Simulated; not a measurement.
# Band structure of MoTe₂

MoTe₂, hexagonal, space group P6₃/mmc (No. 194), a = 3.518 Å and c = 13.974 Å. The plot shows bands computed with r²SCAN (a plane-wave cutoff of 500 eV and 9 × 9 × 2 k-points). Dots are the computed points. Zero is the top of the valence band.

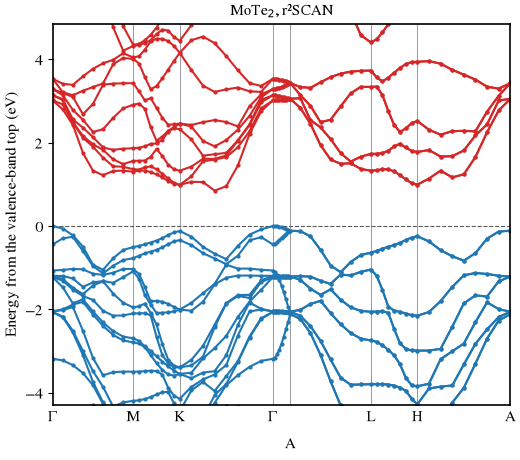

On the lines shown, the highest filled state is at Γ, the lowest empty one between K and Γ (about 38 % of the way from K). The gap between them is 0.85 eV and indirect; the smallest vertical gap is 1.11 eV, at K. Spin–orbit coupling is left out; with Te in the crystal it would split and shift some of these bands, gaps included.

| point | highest filled (eV) | lowest empty (eV) | difference (eV) |
| --- | --- | --- | --- |
| Γ | 0.00 | 3.01 | 3.01 |
| M | −0.50 | 1.30 | 1.81 |
| K | −0.12 | 0.99 | 1.11 |
| A | −0.11 | 3.05 | 3.16 |
| L | −0.64 | 1.33 | 1.97 |
| H | −0.24 | 1.00 | 1.24 |

Wall times of the underlying runs (r2SCAN, Te2Mo, 6 atoms, k-mesh 9×9×2, cutoff 500 eV), all on 4 threads of Arm Neoverse V2, shared host:

| run | dense mesh | wall time |
| --- | --- | --- |
| SCF | – | 6.4 s |
| SCF, dense-mesh levels and bands, from a saved state | 18×18×4 | 24 s |
